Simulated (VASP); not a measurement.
# Bands of TiO₂ along high-symmetry lines by LDA and TB-mBJ

Rutile (TiO₂), tetragonal, space group P4₂/mnm (No. 136), a = 4.554 Å and c = 2.922 Å. The same cell and path were run with LDA and TB-mBJ in VASP. Each set has its zero at its own valence-band top.

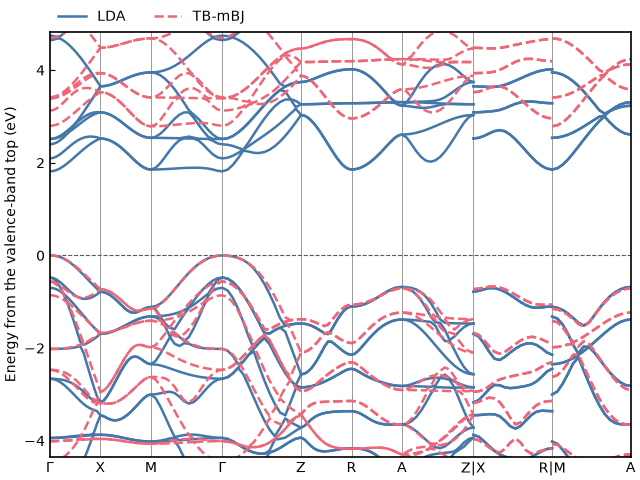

```
functional  gap on the path (eV)  smallest vertical gap (eV)  valence top  conduction bottom
       LDA                  1.81                        1.81            Γ                  Γ
    TB-mBJ                  2.79                        2.80            Γ                  M
```

TB-mBJ gives the widest gap on this path, 2.79 eV, and LDA the narrowest, 1.81 eV: 0.98 eV apart. The place of a band edge changes with the functional, as the table shows.

Values given without a source come from calculations.

Wall times of the underlying runs (VASP, SCF and bands, TiO2, 6 atoms, k-mesh 5×5×8, cutoff 520 eV), all on 4 MPI ranks of Intel Xeon 6975P-C (Granite Rapids), shared host:

| level | wall time |
| --- | --- |
| LDA | 28 s |
| TB-mBJ | 71 s |
